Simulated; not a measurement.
# LaNiO₃ seen along its three axes

LaNiO₃, trigonal, space group R3̄c (No. 167), with a = 5.412 Å and c = 12.940 Å. The picture shows the structure after relaxing cell and atoms with PBEsol.

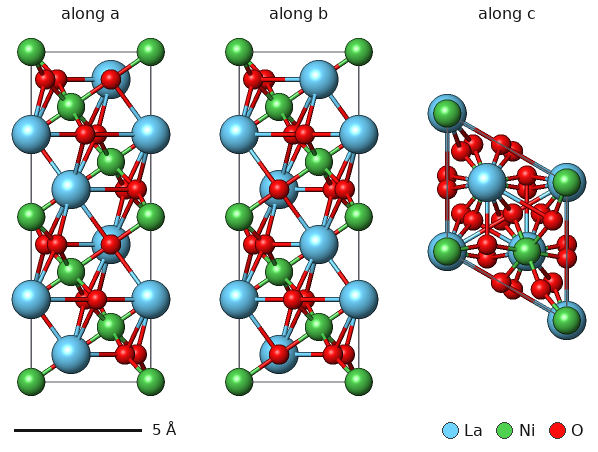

Down c the outline of the cell is a rhombus with angles of 60° and 120°, 5.41 Å on a side. The other two views show the cell's height c = 12.94 Å.

Atoms that lie behind one another merge in such a view: the 50 balls drawn show at 30 places down a, 30 places down b and 28 places down c.

Cost of the run (cell relaxation, PBEsol, spin-polarised, LaNiO3, 10 atoms, k-mesh 6×6×6, cutoff 420 eV): 85 s of wall time on 4 threads of Intel Xeon Platinum 8488C (Sapphire Rapids), shared host.
